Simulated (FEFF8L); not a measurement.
# Fine structure above the K edge of Mo at several temperatures

Mo, cubic, space group Im3̄m (No. 229), with a = 3.147 Å. The EXAFS of the Mo atoms was computed with FEFF from the structure: scattering paths within 5.6 Å, amplitude factor 1. Left: the oscillations, weighted by k². Right: the size of their Fourier transform over k from 3 to 14.5 1/Å. The nearest neighbours are eight Mo at 2.73 Å, six Mo at 3.15 Å and 12 Mo at 4.45 Å.

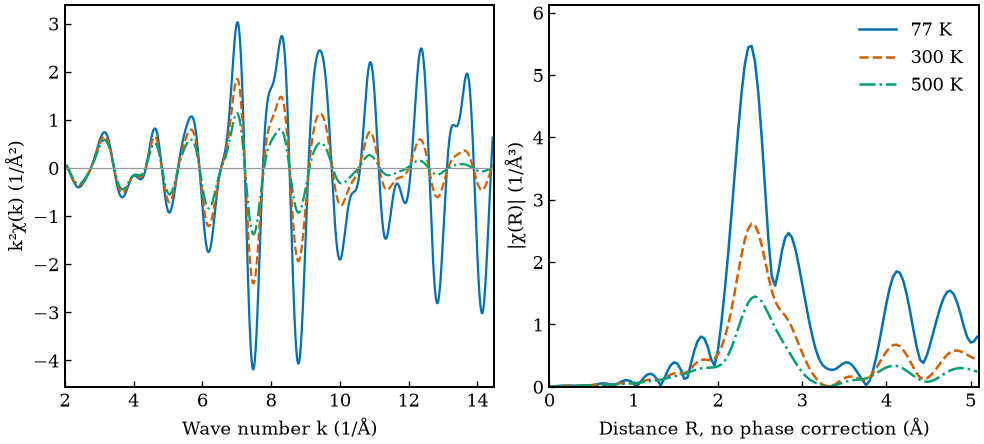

From 77 to 500 K the oscillations between 8 and 12 1/Å shrink to 23 % of their size, and the transform's peak at 2.38 Å, the highest at 77 K, to 26 %. The thermal motion of the atoms smears the distances, which damps the signal more the larger k is. Its size comes from a correlated Debye model with an assumed Debye temperature of 290 K, not from measured or computed vibrations. As all pairs share one Debye temperature, stiff bonds come out too soft and soft ones too stiff. The atoms keep the same mean places at all temperatures: expansion and changes of structure are left out.

Wall times of the underlying runs (FEFF8L, Mo, core hole full), all on 1 thread of Arm Neoverse N1, shared host:

| run | runs | wall time |
| --- | --- | --- |
| EXAFS paths | 1 | 0.65 s |
| EXAFS from stored paths | 2 | 0.06 to 0.07 s each |

Each time is that of one step. Some steps read the files of earlier runs, which need not all be listed here.
